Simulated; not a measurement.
# Mg_i in MgF₂: formation energy and charge states

A Mg interstitial, placed in a void with 4 neighbours (Mg_i) in MgF₂ (P4₂/mnm), in a supercell of 72 atoms. The energies are PBEsol results of an electronic-structure code. Zero on the horizontal axis is the valence edge.

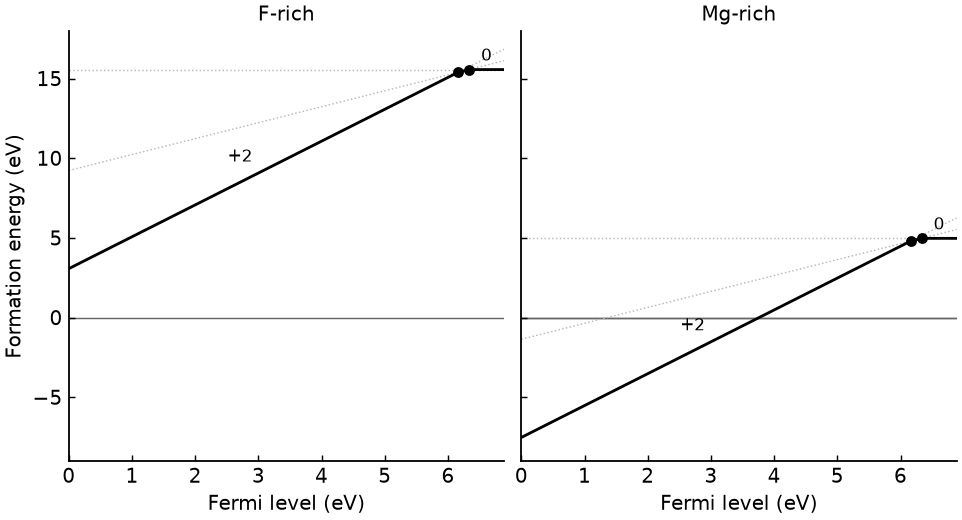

As the Fermi level rises through the gap, the lowest state goes +2 → +1 → 0. The transition levels are ε(+2/+1) = 6.16 eV and ε(+1/0) = 6.33 eV, counted from the valence edge. The range of +1 is narrower than the shift that the finite-size corrections give these levels, so it is uncertain. Going from F-rich to Mg-rich conditions lowers all formation energies by 10.59 eV and leaves the transition levels where they are. Dotted lines continue the other charge states. Under Mg-rich conditions the energy falls below zero for some positions of the Fermi level, where the crystal would take up the defect by itself. Compounds other than the host aren't considered in these limits. Charge states from +2 to −1 were run. In charge state −1 carriers would sit in a band of the host, so it is left out. Only this site was run; in some charge states another one may be lower. Charged states carry corrections for the periodic images and the potential's zero, of up to 1.99 eV. The gap of 6.89 eV is that of PBEsol, which is as a rule too small; with a hybrid functional levels can move by an eV or more too.

Values given without a source come from calculations.

Measured cost of this study's runs, whether or not they are used above, all on 8 threads of Arm Neoverse V1, shared host:

| run | level | formula | atoms | charge | k-mesh | cutoff | runs | wall time |
| --- | --- | --- | --- | --- | --- | --- | --- | --- |
| relaxation of atoms | PBEsol, spin-polarised | Mg25F48 | 73 | -1 | 1×1×1 | 420 eV | 1 | 8.1 min |
| relaxation of atoms | PBEsol | Mg25F48 | 73 | 0 | 1×1×1 | 420 eV | 1 | 4 min |
| relaxation of atoms | PBEsol, spin-polarised | Mg25F48 | 73 | +1 | 1×1×1 | 420 eV | 1 | 1.8 min |
| relaxation of atoms | PBEsol | Mg25F48 | 73 | +2 | 1×1×1 | 420 eV | 1 | 55 s |
| relaxation of atoms | PBEsol | MgF2 | 18 | 0 | 2×2×1 | 420 eV | 1 | 1.4 s |
| SCF and bands | PBEsol | MgF2 | 6 | 0 | 6×6×9 | 420 eV | 2 | 1.9 to 2 s each |
| SCF and fields at the nuclei, from a saved state | PBEsol, spin-polarised | Mg25F48 | 73 | -1 | 2×2×2 | 420 eV | 1 | 2.2 min |
| SCF, from a saved state | PBEsol | Mg25F48 | 73 | 0 | 2×2×2 | 420 eV | 4 | 46 to 48 s each |
| SCF and fields at the nuclei, from a saved state | PBEsol, spin-polarised | Mg25F48 | 73 | +1 | 2×2×2 | 420 eV | 1 | 1.8 min |
| SCF, from a saved state | PBEsol | Mg25F48 | 73 | +2 | 2×2×2 | 420 eV | 1 | 44 s |
| SCF | PBEsol | MgF2 | 18 | 0 | 4×4×2 | 420 eV | 1 | 1.1 s |
| place-levels (post-processing) | PBEsol | Mg25F48 | 73 | 0 | – | – | 1 | 0.53 s |

Each time is that of one step. Some steps read the files of earlier runs, which need not all be listed here.
